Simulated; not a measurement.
# Magnetic state of YMn2Si2 from several starts, part 2 of 2

A self-consistent run ends on one state, which hangs on the start. Several orders of YMn2Si2 are therefore started and their energies compared.

Plane-wave spin-polarised DFT; first run at r²SCAN; each input names its own settings.

So far, largest site moment (μB): step 2 (start 1: ferro ++) 2.25; step 3 (antiferromagnetic, start moments [0.0, 3.5, -3.5, 0.0, 0.0] μB …) 2.89.

The database entry behind the starting cell has ideal inner coordinates that were not refined, so it need not match the best structure at ambient conditions.

In doubt: warnings of the run leave room for a lower electronic state (steps 4, 5), so energies may not be the lowest and differences between runs may mislead; couplings from runs with rigid moments are approximate, which bears on exchange couplings and what follows from them.

## (4) Run 3 (antiferro q=(1/2,1/2,1/2) +−−+)

Level of this step: r²SCAN; plane-wave spin-polarised DFT, collinear, default PAW files, self-consistent single point.

Wavevectors q are in fractions of the reciprocal vectors of the first cell as typed.

This order needs a doubled cell of 10 atoms.

input.yaml reads:

```yaml
crystal:
  lattice:
    - [-3.924, 3.924, 10.457]
    - [0.0, 0.0, 10.457]
    - [0.0, 3.924, 0.0]
  atoms:
    - { symbol: "Y", position: [0.0, 0.0, 0.0] }
    - { symbol: "Y", position: [0.5, 0.0, 0.0] }
    - { symbol: Mn, position: [0.0, 0.25, 0.5], spin: 3.5 }
    - { symbol: Mn, position: [0.5, 0.25, 0.5], spin: -3.5 }
    - { symbol: Mn, position: [0.5, 0.75, 0.5], spin: -3.5 }
    - { symbol: Mn, position: [0.0, 0.75, 0.5], spin: 3.5 }
    - { symbol: Si, position: [0.0, 0.375, 0.0] }
    - { symbol: Si, position: [0.5, 0.375, 0.0] }
    - { symbol: Si, position: [0.0, 0.625, 0.0] }
    - { symbol: Si, position: [0.5, 0.625, 0.0] }
magnetization:
  spin_polarized: true
kpoints:
  mp_grid: { grid: [7, 14, 14] }
hamiltonian:
  xc: r2scan
scf:
  occupations: { method: fermi_dirac, width: 0.05 }
checkpoint:
  write: ground.run
  compress: false
  write_wavefunctions: false
  write_every: 100000
```

The run is started by

```console
> dft run input.yaml --threads 4 --pin off --max-ram 8192MiB --backend cpu --events-out ev --progress --plain --runs-dir out
```

Numbers of over 12 decimals in the logs are rounded to 6 here.

Output:

```text
[...]
Crystal: 10 atoms, lattice volume = 161.015 Å³
Basis set: ecut = 500 eV, 4063 PW (Γ), FFT grids on a1−a2−a3, a2, a3, exchange–correlation on 120×320×120 points (64 copies of the dense FFT grid, shifted against one another)
Bands: 68, of which v1, the nominal top of the filled ones, is band 49 counted from 1 (48 counted from 0)
Symmetry: 16 space group operations
[...]
Free energy (F): -25897.493309 eV
[...]
Internal energy: -25897.445091 eV  (E = F + TS)
E sigma→0 (E₀):  -25897.469200 eV
Entropy (-TS):   -0.048218 eV (-4.822 meV/atom)
Fermi energy:    13.031476 eV
[...]
[key lines of the parts left out:]
SCF converged after 18 iterations
Magnetization: 0.0000 μB (49.0000 up, 49.0000 down)
```

Elapsed: 2.2 min, on 4 threads of Arm Neoverse V1, shared host; peak memory 2.6 GiB; 8.6 min of CPU time.

Site moment by atom:

| atom | site moment (μB) |
| --- | --- |
| Y1 | 0.00 |
| Y2 | 0.00 |
| Mn3 | 2.86 |
| Mn4 | -2.86 |
| Mn5 | -2.86 |
| Mn6 | 2.86 |
| Si7 | 0.00 |
| Si8 | 0.00 |
| Si9 | 0.00 |
| Si10 | 0.00 |

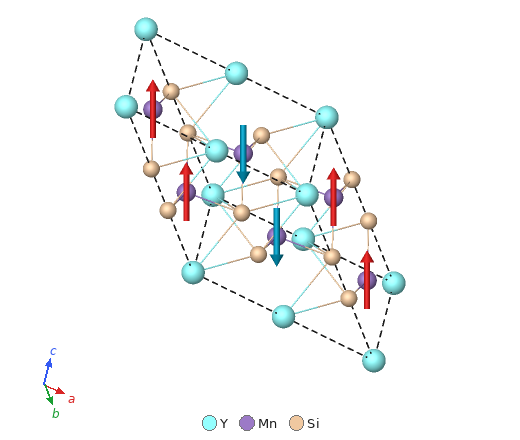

Site moment as arrows, the longest 2.86 μB. Up and down stand for the sign. Arrows give size and sign along the axis of quantisation, drawn up and down the page. The two directions have two colours. Bonds to atoms that aren't drawn are left out. Some periodic images of atoms are drawn too.

The run ends antiferromagnetic, with moments up to 2.86 μB, 33.9 meV an atom above the first run in free energy.

## (5) Run 4 (antiferro q=(0,1/2,0) +−+−)

A self-consistent run from these starting moments shows which magnetic state they lead to.

This order needs a doubled cell of 10 atoms.

This run holds the same structure in another cell (a 11.838 → 5.919 Å, b 10.457 → 11.838 Å, c 3.924 → 5.919 Å, α 90.0 → 141.3°, β 70.6 → 141.3°, γ 28.0 → 55.9°).

input.yaml, the sections that differ from step 4:

```yaml
crystal:
  lattice:
    - [-1.962, 1.962, 5.2285]
    - [3.924, -3.924, 10.457]
    - [1.962, 1.962, -5.2285]
  atoms:
    - { symbol: "Y", position: [0.0, 0.0, 0.0] }
    - { symbol: "Y", position: [0.0, 0.5, 0.0] }
    - { symbol: Mn, position: [0.75, 0.125, 0.5], spin: 3.5 }
    - { symbol: Mn, position: [0.75, 0.625, 0.5], spin: -3.5 }
    - { symbol: Mn, position: [0.25, 0.375, 0.5], spin: 3.5 }
    - { symbol: Mn, position: [0.25, 0.875, 0.5], spin: -3.5 }
    - { symbol: Si, position: [0.375, 0.1875, 0.0] }
    - { symbol: Si, position: [0.375, 0.6875, 0.0] }
    - { symbol: Si, position: [0.625, 0.3125, 0.0] }
    - { symbol: Si, position: [0.625, 0.8125, 0.0] }
kpoints:
  mp_grid: { grid: [14, 7, 14] }
# magnetization, hamiltonian, scf, checkpoint: as in step 4
```

Output:

```text
[...]
Crystal: 10 atoms, lattice volume = 161.015 Å³
Basis set: ecut = 500 eV, 4067 PW (Γ), FFT grids on a1+a3, a2+2a3, a3, exchange–correlation on 120×240×180 points (64 copies of the dense FFT grid, shifted against one another)
Bands: 68, of which v1, the nominal top of the filled ones, is band 49 counted from 1 (48 counted from 0)
Symmetry: 4 space group operations
[...]
Free energy (F): -25897.652580 eV
[...]
Internal energy: -25897.610634 eV  (E = F + TS)
E sigma→0 (E₀):  -25897.631607 eV
Entropy (-TS):   -0.041946 eV (-4.195 meV/atom)
Fermi energy:    12.868861 eV
[...]
[key lines of the parts left out:]
SCF converged after 19 iterations
Magnetization: 0.0000 μB (49.0000 up, 49.0000 down)
```

It took 6.1 min on 4 threads; peak memory 5.6 GiB.

The run ends antiferromagnetic, with moments up to 2.70 μB, 18.0 meV an atom above the first run in free energy.

## (6) Ranking

Lowest of the starts tried; no proof of the ground state. Ranking, by row:

| typed order | final state | order kept | energy over the lowest (meV an atom) | energy (meV a magnetic atom) | largest moment (μB) | net moment (μB a cell) | atoms |
| --- | --- | --- | --- | --- | --- | --- | --- |
| ferro ++ | ferromagnetic | yes | 0 | 0 | 2.254 | 4.233 | 5 |
| antiferro q=(0,1/2,0) +-+- | antiferromagnetic | yes | 18.02 | 45.04 | 2.699 | 0 | 10 |
| antiferro +- | antiferromagnetic | yes | 25.48 | 63.71 | 2.885 | 0 | 5 |
| antiferro q=(1/2,1/2,1/2) +--+ | antiferromagnetic | yes | 33.94 | 84.86 | 2.861 | 0 | 10 |

## (7) Against a Heisenberg model

Couplings from a run on the lowest state (rigid moments), the nearest shells, then any above a tenth of the largest J:

| pair | distance (Å) | mean J (meV) | range within the shell (meV) |
| --- | --- | --- | --- |
| Mn–Mn | 2.77 | 5.87 | 0 |
| Mn–Mn | 3.92 | 13.3 | 0 |
| Mn–Mn | 5.23 | 0.283 | 0 |
| Mn–Mn | 5.55 | -0.117 | 0 |
| Mn–Mn | 5.92 | 2.68 | 0 |
| Mn–Mn | 6.20 | 0.830 | 0 |
| Mn–Mn | 6.54 | -3.31 | 5.6 |
| Mn–Mn | 7.62 | -0.577 | 0 |

With E = −Σ J e·e over ordered pairs, summed pair by pair out to 11.77 Å, the orders cost (meV a magnetic atom):

| typed order | self-consistent | from the couplings |
| --- | --- | --- |
| ferro ++ | 0.0 | 0.0 |
| antiferro q=(0,1/2,0) +-+- | 45.0 | 93.9 |
| antiferro +- | 63.7 | -1.2 |
| antiferro q=(1/2,1/2,1/2) +--+ | 84.9 | 102.7 |

## (8) What came out

* lowest state found: ferromagnetic (typed ferro ++)
* largest site moment in that state: 2.25 μB
* net moment a cell in that state: 4.23 μB
* next state: antiferromagnetic, 45.0 meV a magnetic atom higher

**Reading.** Of the runs that finished, the ferromagnetic state from the start «ferro ++» lies lowest, with moments up to 2.25 μB, 45 meV a magnetic atom below the next, an antiferromagnetic state. A coupling run on the lowest state with moments reads a negative rotation (-53 meV a cell at q = (-0.50, -0.50, -0.50) of its cell, a point of a coarse mesh), so another order, collinear or not, may lie lower; for orders in the ranking the self-consistent energies outweigh this reading. The couplings rank the orders otherwise than the self-consistent runs; why was not tested.

What this leaves open: Only free energies at a smearing of 0.05 eV are compared; with states at the Fermi level the differences shift at zero width. Only 4 distinct collinear end states were compared; further patterns, canted and longer-period orders are not in the ranking. The cell is a database entry; whether it is the phase that this substance takes at low temperature was not checked, so the results belong to this structure alone.

[Logs and program files are shortened in this print: banners, set-up blocks, solver, clock and traceback lines can be left out without a mark of their own.]

[Logs are printed without paths, hosts, clocks, repeated set-up lines and the standing remarks that a program may print on its own settings, such as how far it seeks lower states.]

[Hosts, paths, dates, database ids (printed as entryN), source tags and the programs' standing remarks are cut or masked in the printed files.]

[Where a cell is said to come from a database of computed structures, the database is the Materials Project.]
